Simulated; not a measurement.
**Geometry relaxation of Ti2AlC (part 1 of 2)**

The run: geometry relaxation of Ti2AlC (P6₃/mmc, 8 atoms in the cell). Method and program: DFT LDA, scalar-relativistic, plane waves, PAW, no spin polarisation.

The structure derives from a Materials Project entry. It belongs to a series of runs on one base structure; here: relaxed under LDA. Figures and captions count atoms from 1; the log counts them from 0 in places.

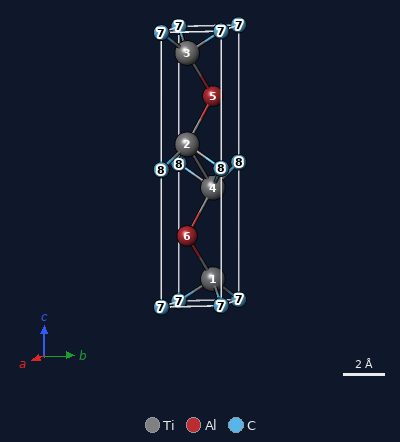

Figure 1. The starting structure (ball-and-stick view of the cell of the calculation, seen slightly off an axis; atoms are numbered from 1 in the order of the input). An atom can appear more than once, as a periodic image.

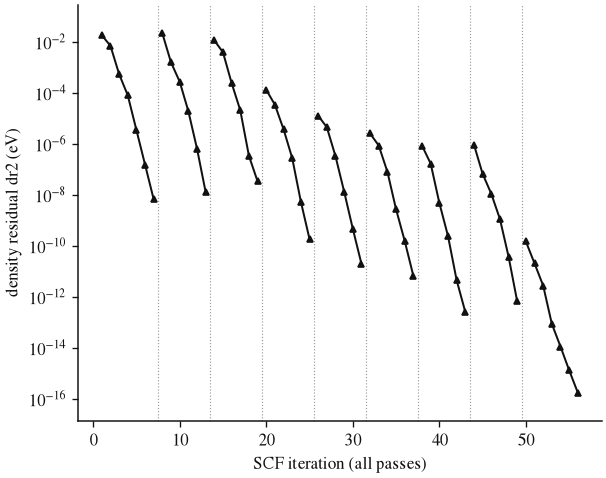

Figure 2. Convergence of the self-consistent field: density residual dr2 against the SCF iteration. The dotted lines part the SCF passes of the relaxation: geometry steps, rejected trials and re-solves on a re-selected basis. The 9 passes take 6 to 7 iterations each, 56 in all.

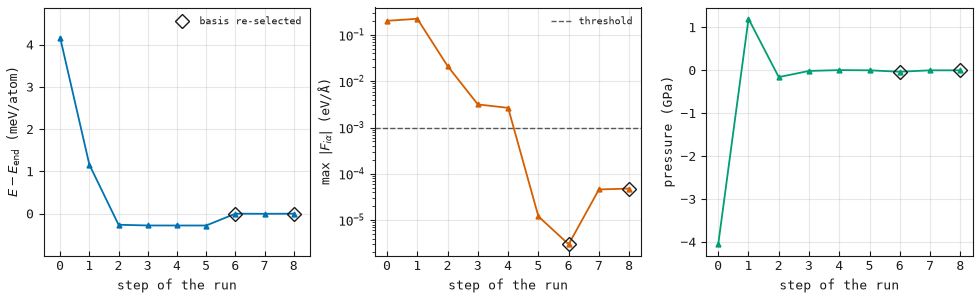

Figure 3. Progress of the relaxation, step by step (the first geometry is step 0 here and step 1 in the log).

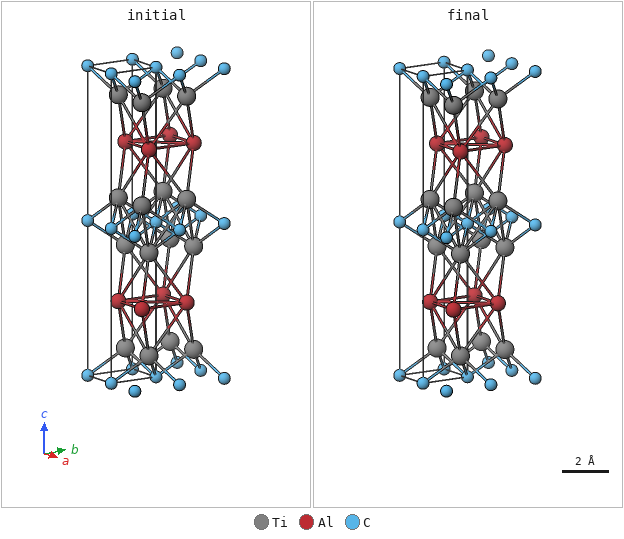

Figure 4. Before (left) and after (right) the relaxation, at one scale (ball-and-stick view of the cell of the calculation, repeated 2 × 2 × 1, seen slightly off an axis). The atoms keep their places relative to the cell (all moves are under 0.005 Å). Cell: a = b 3.036 → 3.013 Å (−0.8 %), c 13.649 → 13.524 Å (−0.9 %). Volume −2.4 %. Among the contacts that change: Ti1–Al6 2.870 → 2.843 Å, Al5–Al5 3.036 → 3.013 Å, Ti1–Ti3 2.876 → 2.855 Å, Ti1–C7 2.091 → 2.075 Å. The space group stays P6_3/mmc (No. 194). The energy falls by 4.2 meV per atom in 6 geometry steps. The largest force component goes from 0.2 to under 0.0001 eV/Å. Pressure: −4.05 GPa at the start and 0.00 GPa at the end. 1 further SCF at an unchanged geometry re-selected the plane-wave basis for the new cell. The energy change given includes the shifts at the re-selections in mid-walk, which come without any move. A last SCF at the same geometry on a re-selected plane-wave basis shifts the energy by +0.0 meV per atom. (Atoms are counted from 1 in the order of the input.)

These pictures come from the run below.

## The input
```yaml
crystal:
  lattice:
    - [3.0361266546, 0.0, 0.0]
    - [-1.5180633273, 2.629362812, 0.0]
    - [0.0, 0.0, 13.6488138435]
  atoms:
    - { symbol: Ti, position: [0.3333333333, 0.6666666667, 0.0835412111] }
    - { symbol: Ti, position: [0.6666666667, 0.3333333333, 0.5835412111] }
    - { symbol: Ti, position: [0.6666666667, 0.3333333333, 0.9164587889] }
    - { symbol: Ti, position: [0.3333333333, 0.6666666667, 0.4164587889] }
    - { symbol: Al, position: [0.3333333333, 0.6666666667, 0.75] }
    - { symbol: Al, position: [0.6666666667, 0.3333333333, 0.25] }
    - { symbol: C, position: [0.0, 0.0, 0.0] }
    - { symbol: C, position: [0.0, 0.0, 0.5] }
basis:
  ecutwfc: 420
kpoints:
  mp_grid: { grid: [12, 12, 4] }
hamiltonian:
  xc: lda
scf:
  occupations: { method: fermi_dirac, width: 0.15 }
output:
  forces: true
  stress: true
  eigenvalues: true
relax:
  adjacent_minimum: "off"
  f_tol: 0.001
  max_steps: 60
  cell: { stress_tol: 0.01 }
```

Run as:
```bash
dft run input.yaml --threads 2 --pin off --max-ram 6144MiB --backend cpu --events-out ev --progress --plain --runs-dir out
```

## Output
```
band count auto-derived: 40 (N_el = 62.0; filled up to band 31; 39 by the electrons, moments and atoms)
Engine: dft, aarch64-unknown-linux-gnu
Pseudopotentials: kind: paw
Pseudopotential: Ti, paw, valence charge 12, recommended cutoff 420 eV (normal), Ti.paw
Pseudopotential: Al, paw, valence charge 3, recommended cutoff 420 eV (normal), Al.paw
Pseudopotential: C, paw, valence charge 4, recommended cutoff 420 eV (normal), C.paw
Functional definition: SPW92
  exchange = slater_x
  correlation = pw_c
Crystal: 8 atoms, lattice volume = 108.960 Å³
Basis set: ecut = 420 eV, 2121 PW (Γ)
Bands: 40, of which v1, the nominal top of the filled ones, is band 31 counted from 1 (30 counted from 0)
Symmetry: 24 space group operations
Space group: P63/mmc (ITA 194), of the structure as read, at distance tolerance 4.8e-5 Å
k-points: 57 of 576
Non-local potential: Ti, projectors of the file, l = 0: 3, l = 1: 2, l = 2: 3, l = 3: 1
Non-local potential: Al, projectors of the file, l = 0: 2, l = 1: 2, l = 2: 1
Non-local potential: C, projectors of the file, l = 0: 2, l = 1: 2, l = 2: 1
PAW form: soft (Blöchl's): semilocal exchange-correlation on the pseudo side does not see the compensation charge
PAW frozen core: Ti, regenerated for the run's functional, and the local potential with it (the file was generated under x = pbe(κ = 0.804, μ = 0.2195149727645171), c = pbe(β = 0.06672455060314922))
PAW frozen core: Al, regenerated for the run's functional, and the local potential with it (the file was generated under x = pbe(κ = 0.804, μ = 0.2195149727645171), c = pbe(β = 0.06672455060314922))
PAW frozen core: C, regenerated for the run's functional, and the local potential with it (the file was generated under x = pbe(κ = 0.804, μ = 0.2195149727645171), c = pbe(β = 0.06672455060314922))
PAW one-centre angular grid: Ti, 590 points (default); XC on 64 Gauss nodes
PAW one-centre angular grid: Al, 110 points (default); XC on 64 Gauss nodes
PAW one-centre angular grid: C, 110 points (default); XC on 64 Gauss nodes
Initial density: superposition of atomic densities (neutral atoms: chi_scale 0, normalization atom), corrected by the library's trained network
Initial wavefunctions: pseudopotential atomic-orbital guess
Functional: x = slater, c = lda
SCF iter   1: F=—  HF=-11319.208172 eV  |F-HF|=—  |Δ(HF+E_count)|=         —  Δρ=5.45e-3  dr2=1.84e-2  ethr=1.77e-3  ⟨swp⟩=5.7  Hψ=9242  notcnv=0
preconditioner: auto → Kerker (q_TF=auto, 2.484 Å⁻¹)  [metal: Δε(μ)=0.028 eV  Ē_g=5.535 eV  σ=0.150 eV  W_gap=0.05  n_scr=28 (ndim 8)  ℏωp=19.5 eV  f_vac=0.000  D(μ)=3.19/eV (n_scr^D=8)]
SCF iter   2: F=—  HF=-11319.204287 eV  |F-HF|=—  |Δ(HF+E_count)|=   3.88e-3  Δρ=3.01e-3  dr2=7.07e-3  ethr=2.97e-5  ⟨swp⟩=1.3  Hψ=2755  notcnv=0
SCF iter   3: F=—  HF=-11319.202710 eV  |F-HF|=—  |Δ(HF+E_count)|=   1.58e-3  Δρ=5.76e-4  dr2=5.50e-4  ethr=1.14e-5  ⟨swp⟩=2.5  Hψ=3036  notcnv=0
SCF iter   4: F=—  HF=-11319.202579 eV  |F-HF|=—  |Δ(HF+E_count)|=   1.31e-4  Δρ=1.99e-4  dr2=8.07e-5  ethr=8.88e-7  ⟨swp⟩=2.1  Hψ=3014  notcnv=0
SCF iter   5: F=—  HF=-11319.202562 eV  |F-HF|=—  |Δ(HF+E_count)|=   1.69e-5  Δρ=4.36e-5  dr2=3.50e-6  ethr=1.30e-7  ⟨swp⟩=2.0  Hψ=3027  notcnv=0
SCF iter   6: F=—  HF=-11319.202562 eV  |F-HF|=—  |Δ(HF+E_count)|=   5.49e-7  Δρ=8.79e-6  dr2=1.53e-7  ethr=5.64e-9  ⟨swp⟩=2.0  Hψ=2951  notcnv=0
SCF iter   7: F=-11319.202562 eV  HF=-11319.202562 eV  |F-HF|=5.05e-9  |Δ(HF+E_count)|=   3.24e-8  Δρ=2.07e-6  dr2=6.60e-9  ethr=1.61e-10  ⟨swp⟩=5.1  Hψ=7606  notcnv=0
SCF 1 converged in 7 iterations: F = -11319.202562 eV  dr2 = 6.60e-9
  greatest PAW one-centre occupation: 0.999 electrons in one spin orbital (limit 2), on the Ti atom at site 3 (counted from 0), in its partial waves of l = 0
relax step   1: F+E_penalty+E_count = -11319.20256166 eV  Δ(F+E_penalty+E_count) = +0.000e0 eV  max|allowed force component| = 2.025e-1 eV/Å  Δτ_max = 0.0000 Å  P = -4.054 GPa  Ω = 108.960 Å³  (7 SCF iters, dr2 threshold 1.00e-7 eV, accepted)
Crystal: 8 atoms, lattice volume = 105.123 Å³
Basis set: ecut = 420 eV, 1965 PW (Γ)
Initial density: handed on by an earlier stage of this run
Initial wavefunctions: those handed on with the density
iter 1 solved again at ethr=3.36e-5 eV; its pass at ethr=3.10e-3 eV (dr2=2.08e-2 eV) is discarded
SCF iter   1: F=—  HF=-11319.231722 eV  |F-HF|=—  |Δ(HF+E_count)|=         —  Δρ=4.25e-3  dr2=2.15e-2  ethr=3.36e-5  ⟨swp⟩=1.2  Hψ=11320  notcnv=0
preconditioner: auto → Kerker (q_TF=auto, 2.498 Å⁻¹)  [metal: Δε(μ)=0.071 eV  Ē_g=5.663 eV  σ=0.150 eV  W_gap=0.12  n_scr=28 (ndim 8)  ℏωp=19.8 eV  f_vac=0.000  D(μ)=3.15/eV (n_scr^D=8)]
SCF iter   2: F=—  HF=-11319.227018 eV  |F-HF|=—  |Δ(HF+E_count)|=   4.70e-3  Δρ=1.29e-3  dr2=1.57e-3  ethr=3.36e-5  ⟨swp⟩=2.0  Hψ=3086  notcnv=0
SCF iter   3: F=—  HF=-11319.226693 eV  |F-HF|=—  |Δ(HF+E_count)|=   3.25e-4  Δρ=5.05e-4  dr2=2.77e-4  ethr=2.54e-6  ⟨swp⟩=2.0  Hψ=2982  notcnv=0
SCF iter   4: F=—  HF=-11319.226627 eV  |F-HF|=—  |Δ(HF+E_count)|=   6.51e-5  Δρ=9.65e-5  dr2=1.93e-5  ethr=4.47e-7  ⟨swp⟩=2.0  Hψ=2956  notcnv=0
iter 5 did not close the SCF: its close was put off for the readings that it lacked (scf_convergence_deferred on its scf_iter line)
SCF iter   5: F=-11319.226622 eV  HF=-11319.226622 eV  |F-HF|=3.49e-7  |Δ(HF+E_count)|=   5.50e-6  Δρ=2.72e-5  dr2=6.52e-7  ethr=3.11e-8  ⟨swp⟩=2.0  Hψ=3014  notcnv=0
SCF iter   6: F=-11319.226622 eV  HF=-11319.226622 eV  |F-HF|=5.40e-9  |Δ(HF+E_count)|=   9.30e-8  Δρ=3.43e-6  dr2=1.29e-8  ethr=1.05e-9  ⟨swp⟩=3.0  Hψ=8348  notcnv=0
SCF 2 converged in 6 iterations: F = -11319.226622 eV  dr2 = 1.29e-8
relax step   2: F+E_penalty+E_count = -11319.22662183 eV  Δ(F+E_penalty+E_count) = -2.406e-2 eV  max|allowed force component| = 2.242e-1 eV/Å  Δτ_max = 0.0180 Å  P = +1.200 GPa  Ω = 105.123 Å³  energy of the carried Pulay correction = +3.752e-3 eV  (6 SCF iters, dr2 threshold 8.00e-7 eV, accepted)
Crystal: 8 atoms, lattice volume = 106.412 Å³
Basis set: ecut = 420 eV, 2001 PW (Γ)
iter 1 solved again at ethr=1.81e-5 eV; its pass at ethr=3.10e-3 eV (dr2=1.12e-2 eV) is discarded
SCF iter   1: F=—  HF=-11319.240051 eV  |F-HF|=—  |Δ(HF+E_count)|=         —  Δρ=1.97e-3  dr2=1.15e-2  ethr=1.81e-5  ⟨swp⟩=1.3  Hψ=10610  notcnv=0
preconditioner: auto → Kerker (q_TF=auto, 2.493 Å⁻¹)  [metal: Δε(μ)=0.029 eV  Ē_g=5.611 eV  σ=0.150 eV  W_gap=0.05  n_scr=28 (ndim 8)  ℏωp=19.7 eV  f_vac=0.000  D(μ)=3.16/eV (n_scr^D=8)]
SCF iter   2: F=—  HF=-11319.238699 eV  |F-HF|=—  |Δ(HF+E_count)|=   1.35e-3  Δρ=1.00e-3  dr2=3.96e-3  ethr=1.81e-5  ⟨swp⟩=1.4  Hψ=2329  notcnv=0
SCF iter   3: F=—  HF=-11319.238059 eV  |F-HF|=—  |Δ(HF+E_count)|=   6.41e-4  Δρ=2.81e-4  dr2=2.44e-4  ethr=6.39e-6  ⟨swp⟩=2.0  Hψ=2604  notcnv=0
SCF iter   4: F=—  HF=-11319.238012 eV  |F-HF|=—  |Δ(HF+E_count)|=   4.72e-5  Δρ=9.36e-5  dr2=2.09e-5  ethr=3.93e-7  ⟨swp⟩=2.1  Hψ=3114  notcnv=0
iter 5 did not close the SCF: its close was put off for the readings that it lacked (scf_convergence_deferred on its scf_iter line)
SCF iter   5: F=-11319.238007 eV  HF=-11319.238007 eV  |F-HF|=6.63e-8  |Δ(HF+E_count)|=   4.98e-6  Δρ=2.26e-5  dr2=3.40e-7  ethr=3.37e-8  ⟨swp⟩=2.0  Hψ=3055  notcnv=0
SCF iter   6: F=-11319.238007 eV  HF=-11319.238007 eV  |F-HF|=2.15e-8  |Δ(HF+E_count)|=   3.30e-9  Δρ=5.27e-6  dr2=3.40e-8  ethr=5.49e-10  ⟨swp⟩=3.4  Hψ=8445  notcnv=0
SCF 3 converged in 6 iterations: F = -11319.238007 eV  dr2 = 3.40e-8
  greatest PAW one-centre occupation: 0.999 electrons in one spin orbital (limit 2), on the Ti atom at site 2 (counted from 0), in its partial waves of l = 0
relax step   3: F+E_penalty+E_count = -11319.23800674 eV  Δ(F+E_penalty+E_count) = -1.138e-2 eV  max|allowed force component| = 2.134e-2 eV/Å  Δτ_max = 0.0151 Å  P = -0.159 GPa  Ω = 106.412 Å³  energy of the carried Pulay correction = +2.476e-3 eV  (6 SCF iters, dr2 threshold 8.00e-7 eV, accepted)
Crystal: 8 atoms, lattice volume = 106.349 Å³
Basis set: ecut = 420 eV, 1989 PW (Γ)
iter 1 solved again at ethr=2.18e-7 eV; its pass at ethr=3.10e-3 eV (dr2=1.35e-4 eV) is discarded
SCF iter   1: F=—  HF=-11319.238170 eV  |F-HF|=—  |Δ(HF+E_count)|=         —  Δρ=2.20e-4  dr2=1.33e-4  ethr=2.18e-7  ⟨swp⟩=2.5  Hψ=10297  notcnv=0
preconditioner: auto → Kerker (q_TF=auto, 2.494 Å⁻¹)  [metal: Δε(μ)=0.027 eV  Ē_g=5.620 eV  σ=0.150 eV  W_gap=0.05  n_scr=28 (ndim 8)  ℏωp=19.7 eV  f_vac=0.000  D(μ)=3.14/eV (n_scr^D=8)]
SCF iter   2: F=—  HF=-11319.238163 eV  |F-HF|=—  |Δ(HF+E_count)|=   6.18e-6  Δρ=8.36e-5  dr2=3.44e-5  ethr=2.15e-7  ⟨swp⟩=2.0  Hψ=2762  notcnv=0
SCF iter   3: F=—  HF=-11319.238145 eV  |F-HF|=—  |Δ(HF+E_count)|=   1.87e-5  Δρ=2.25e-5  dr2=3.77e-6  ethr=5.55e-8  ⟨swp⟩=2.0  Hψ=2744  notcnv=0
SCF iter   4: F=—  HF=-11319.238144 eV  |F-HF|=—  |Δ(HF+E_count)|=   7.39e-7  Δρ=6.41e-6  dr2=2.79e-7  ethr=6.08e-9  ⟨swp⟩=2.0  Hψ=2721  notcnv=0
iter 5 did not close the SCF: its close was put off for the readings that it lacked (scf_convergence_deferred on its scf_iter line)
SCF iter   5: F=-11319.238144 eV  HF=-11319.238144 eV  |F-HF|=2.78e-9  |Δ(HF+E_count)|=   5.93e-8  Δρ=2.62e-6  dr2=5.45e-9  ethr=4.50e-10  ⟨swp⟩=2.1  Hψ=3045  notcnv=0
SCF iter   6: F=-11319.238144 eV  HF=-11319.238144 eV  |F-HF|=1.06e-10  |Δ(HF+E_count)|=   1.48e-9  Δρ=3.93e-7  dr2=1.86e-10  ethr=8.78e-12  ⟨swp⟩=1.8  Hψ=6909  notcnv=0
the search or the solves at the SCF's close seem to have found levels that the self-consistency loop had missed (the run counts 1). By its estimate they hold under 1e-12 electrons; where the run keeps them, the occupations were computed again with them
SCF 4 converged in 6 iterations: F = -11319.238144 eV  dr2 = 1.86e-10
relax step   4: F+E_penalty+E_count = -11319.23814395 eV  Δ(F+E_penalty+E_count) = -1.372e-4 eV  max|allowed force component| = 3.160e-3 eV/Å  Δτ_max = 0.0007 Å  P = -0.015 GPa  Ω = 106.349 Å³  energy of the carried Pulay correction = +2.538e-3 eV  (6 SCF iters, dr2 threshold 8.88e-8 eV, accepted)
Crystal: 8 atoms, lattice volume = 106.345 Å³
iter 1 solved again at ethr=2.16e-8 eV; its pass at ethr=3.10e-3 eV (dr2=1.34e-5 eV) is discarded
SCF iter   1: F=—  HF=-11319.238153 eV  |F-HF|=—  |Δ(HF+E_count)|=         —  Δρ=4.96e-5  dr2=1.28e-5  ethr=2.16e-8  ⟨swp⟩=1.6  Hψ=9439  notcnv=0
preconditioner: auto → Kerker (q_TF=auto, 2.494 Å⁻¹)  [metal: Δε(μ)=0.027 eV  Ē_g=5.619 eV  σ=0.150 eV  W_gap=0.04  n_scr=28 (ndim 8)  ℏωp=19.7 eV  f_vac=0.000  D(μ)=3.13/eV (n_scr^D=8)]
SCF iter   2: F=—  HF=-11319.238153 eV  |F-HF|=—  |Δ(HF+E_count)|=   4.32e-7  Δρ=2.42e-5  dr2=4.52e-6  ethr=2.07e-8  ⟨swp⟩=1.0  Hψ=2280  notcnv=0
SCF iter   3: F=—  HF=-11319.238149 eV  |F-HF|=—  |Δ(HF+E_count)|=   4.34e-6  Δρ=8.06e-6  dr2=3.32e-7  ethr=7.28e-9  ⟨swp⟩=1.7  Hψ=2524  notcnv=0
SCF iter   4: F=—  HF=-11319.238149 eV  |F-HF|=—  |Δ(HF+E_count)|=   6.27e-8  Δρ=2.48e-6  dr2=1.35e-8  ethr=5.35e-10  ⟨swp⟩=2.0  Hψ=3010  notcnv=0
iter 5 did not close the SCF: its close was put off for the readings that it lacked (scf_convergence_deferred on its scf_iter line)
SCF iter   5: F=-11319.238149 eV  HF=-11319.238149 eV  |F-HF|=2.06e-10  |Δ(HF+E_count)|=   3.38e-9  Δρ=7.72e-7  dr2=4.74e-10  ethr=2.18e-11  ⟨swp⟩=2.0  Hψ=3163  notcnv=0
SCF iter   6: F=-11319.238149 eV  HF=-11319.238149 eV  |F-HF|=3.64e-12  |Δ(HF+E_count)|=  1.15e-10  Δρ=1.44e-7  dr2=1.99e-11  ethr=1.00e-12  ⟨swp⟩=1.7  Hψ=6792  notcnv=0
SCF 5 converged in 6 iterations: F = -11319.238149 eV  dr2 = 1.99e-11
relax step   5: F+E_penalty+E_count = -11319.23814862 eV  Δ(F+E_penalty+E_count) = -4.674e-6 eV  max|allowed force component| = 2.665e-3 eV/Å  Δτ_max = 0.0002 Å  P = +0.005 GPa  Ω = 106.345 Å³  energy of the carried Pulay correction = +2.542e-3 eV  (6 SCF iters, dr2 threshold 3.31e-9 eV, accepted)
Crystal: 8 atoms, lattice volume = 106.343 Å³
iter 1 solved again at ethr=3.71e-9 eV; its pass at ethr=3.10e-3 eV (dr2=2.30e-6 eV) is discarded
SCF iter   1: F=—  HF=-11319.238151 eV  |F-HF|=—  |Δ(HF+E_count)|=         —  Δρ=2.18e-5  dr2=2.57e-6  ethr=3.71e-9  ⟨swp⟩=2.0  Hψ=10373  notcnv=0
SCF iter   2: F=—  HF=-11319.238151 eV  |F-HF|=—  |Δ(HF+E_count)|=   2.50e-7  Δρ=1.07e-5  dr2=8.60e-7  ethr=3.71e-9  ⟨swp⟩=1.1  Hψ=2285  notcnv=0
SCF iter   3: F=—  HF=-11319.238151 eV  |F-HF|=—  |Δ(HF+E_count)|=   1.42e-7  Δρ=3.68e-6  dr2=8.06e-8  ethr=1.39e-9  ⟨swp⟩=1.7  Hψ=2482  notcnv=0
SCF iter   4: F=—  HF=-11319.238151 eV  |F-HF|=—  |Δ(HF+E_count)|=   1.55e-8  Δρ=1.14e-6  dr2=2.74e-9  ethr=1.30e-10  ⟨swp⟩=2.0  Hψ=3055  notcnv=0
iter 5 did not close the SCF: its close was put off for the readings that it lacked (scf_convergence_deferred on its scf_iter line)
SCF iter   5: F=-11319.238151 eV  HF=-11319.238151 eV  |F-HF|=9.09e-11  |Δ(HF+E_count)|=  6.80e-10  Δρ=4.26e-7  dr2=1.56e-10  ethr=4.41e-12  ⟨swp⟩=2.0  Hψ=3139  notcnv=0
SCF iter   6: F=-11319.238151 eV  HF=-11319.238151 eV  |F-HF|=0.00e0  |Δ(HF+E_count)|=  3.64e-11  Δρ=8.45e-8  dr2=6.63e-12  ethr=1.00e-12  ⟨swp⟩=2.0  Hψ=6561  notcnv=0
SCF 6 converged in 6 iterations: F = -11319.238151 eV  dr2 = 6.63e-12
relax step   6: F+E_penalty+E_count = -11319.23815062 eV  Δ(F+E_penalty+E_count) = -2.004e-6 eV  max|allowed force component| = 1.163e-5 eV/Å  Δτ_max = 0.0001 Å  P = -0.000 GPa  Ω = 106.343 Å³  energy of the carried Pulay correction = +2.543e-3 eV  (6 SCF iters, dr2 threshold 1.10e-9 eV, accepted)
Initial wavefunctions: pseudopotential atomic-orbital guess (no wavefunctions were taken with the density)
iter 1 solved again at ethr=2.46e-8 eV; its pass at ethr=3.10e-3 eV (dr2=1.52e-5 eV) is discarded
```

Run time: a run of the LDA cell relaxation behind this (8 atoms in its input) took 27 s of wall time on 2 threads of AMD EPYC 9R45 (Zen 5), with a peak memory of 0.59 GiB. The host was shared, and the program was a development build.
